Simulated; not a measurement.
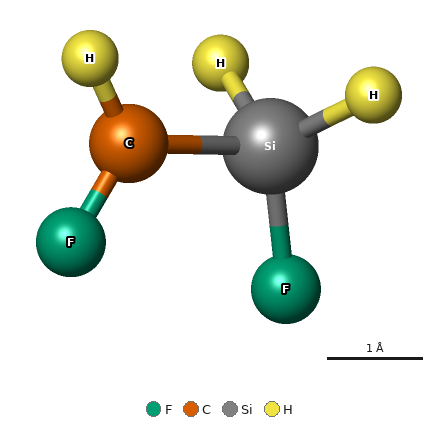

**Figure 1.** The input geometry (ball-and-stick view, seen at a tilt).

## Single-point calculation, with input and output: CH₃F₂Si (charge +1)

CH₃F₂Si, charge +1, computed with RKS wB97M-V/def2-TZVPP.

The geometry is a minimum found at another level. The geometry comes from this level: PBE0-D4/def2-TZVP.

### The input
```yaml
crystal:
  periodic: [false, false, false]
  atoms:
    - {symbol: F, position_ang: [-0.570325, -1.921780, -0.017977]}
    - {symbol: C, position_ang: [0.246093, -1.011243, 0.226701]}
    - {symbol: Si, position_ang: [-0.147791, 0.857174, -0.166250]}
    - {symbol: F, position_ang: [-1.582433, 0.848120, -0.789107]}
    - {symbol: H, position_ang: [1.176673, -1.394282, 0.675556]}
    - {symbol: H, position_ang: [-0.061560, 1.446456, 1.186299]}
    - {symbol: H, position_ang: [0.939344, 1.175554, -1.115222]}
basis:
  gaussian: {orbitals: def2-TZVPP}
total_charge: 1
hamiltonian: {xc: {name: wB97M-V}}
```

Run as:
```bash
dft run in.yaml --threads 2 --pin off --events-out ev --progress --plain --max-ram 4352MiB
```

### What the program printed
```
Functional definition: wB97M-V
  name "wB97M-V"
  cite "Mardirossian & Head-Gordon, J. Chem. Phys. 144, 214110 (2016) doi:10.1063/1.4952647"
  cite "Becke, J. Chem. Phys. 107, 8554 (1997) doi:10.1063/1.475007"
  cite "Vydrov & Van Voorhis, J. Chem. Phys. 133, 244103 (2010) doi:10.1063/1.3521275"
  # Of w^i u^j: cxij and so on, Table III.
  parameter omega = 0.3/bohr
  parameter cx = 0.15
  parameter cx01 = 1.007
  parameter cx10 = 0.259
  parameter css00 = 0.443
  parameter css04 = -1.437
  parameter css10 = -4.535
  parameter css20 = -3.390
  parameter css43 = 4.278
  parameter cos00 = 1.000
  parameter cos10 = 1.358
  parameter cos20 = 2.924
  parameter cos21 = -8.812
  parameter cos60 = -1.390
  parameter cos61 = 9.142
  parameter b = 6.0
  parameter c = 0.01
  gx(w, u) = 1 - cx + cx01*u + cx10*w
  gss(w, u) = css00 + css04*u^4 + css10*w + css20*w^2 + css43*w^4*u^3
  gos(w, u) = cos00 + cos10*w + (cos20 + cos21*u)*w^2 + (cos60 + cos61*u)*w^6
  exchange = spin_sum(e_x_unif_sr(omega)*gx(b97_w, b97_u_x)) + cx*exact_x_sr(omega) + exact_x_lr(omega)
  correlation = spin_sum(e_c_pw_mod_same_spin*gss(b97_w, b97_u_same))
      + integral(e_c_pw_mod_opposite_spin*gos(b97_w_opposite, b97_u_opposite)) + vv10(b, c)
960 factors; their error is unknown
208 factors; integrals over basis functions are off by at most 9.4e-6 eV
mean field evaluation 1: about -14382.1648 eV, gradient 7.0e1 eV
mean field evaluation 2: about -14378.0899 eV, gradient 9.2e1 eV
mean field evaluation 4: about -14389.0428 eV, gradient 2.2e0 eV
mean field evaluation 8: about -14389.0608 eV, gradient 6.0e-2 eV
mean field evaluation 16: about -14389.0697 eV, gradient 8.8e-5 eV
mean field -14389.06974900 eV, -528.7885600139 hartree, gradient 8.8e-5 eV, S^2 0.000000; 0 other end points of the search recorded, 0 dependent functions left out
reference -14389.06978945 eV, -528.7885615003 hartree; 20, 20 occupied and 157, 157 virtual orbitals, 960 factors
Total energy: -14389.06978945 eV, -528.7885615003 hartree
```

### Key numbers

| quantity | value |
| --- | --- |
| outcome | converged |
| total energy | −14389.0698 eV |
| SCF solution under orbital rotations | stable |
| hardware | 2 threads of Arm Neoverse V1, 23 GiB of memory available, shared host |
| wall time | 8 s (CPU time 15 s) |
| peak memory | 0.43 GiB |
